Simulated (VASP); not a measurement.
# CdS and CdSe: how the bands change down the column

CdS and CdSe in one structure type (P6₃mc), both calculated in VASP with the r²SCAN functional. They differ in one element alone, S and Se, which stand in one column of the periodic table. Each panel has its zero at its own valence-band top.

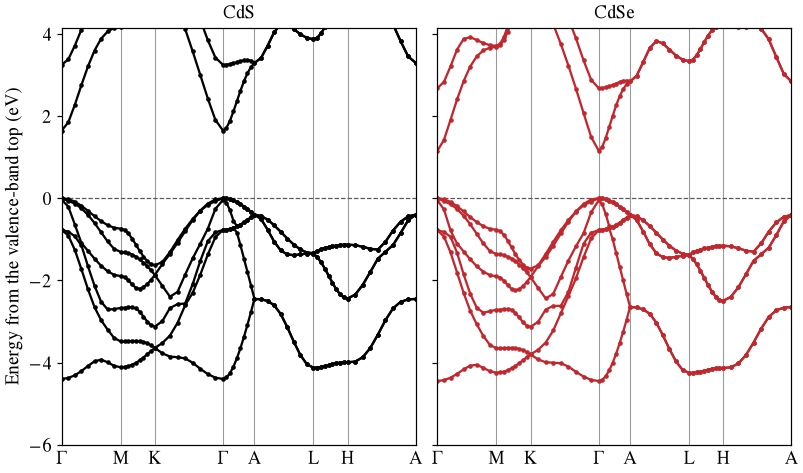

| compound | a (Å) | gap on the path (eV) | kind | valence top | conduction bottom |
| --- | --- | --- | --- | --- | --- |
| CdS | 4.15 | 1.65 | direct | Γ | Γ |
| CdSe | 4.30 | 1.15 | direct | Γ | Γ |

From CdS to CdSe the gap falls, from 1.65 to 1.15 eV. Both gaps are direct on this path. Spin–orbit coupling is left out, which matters most for the heaviest of them.

Run times and hardware (VASP, SCF and bands, r2SCAN, 4 atoms, k-mesh 6×6×4, cutoff 350 eV), on shared hosts:

| formula | hardware | wall time |
| --- | --- | --- |
| CdS | 4 MPI ranks of AMD EPYC 7R43 (Zen 3) | 2.4 min |
| CdSe | 8 MPI ranks of Intel Xeon Platinum 8259CL at 2.50GHz (Skylake/Cascade Lake) | 62 s |
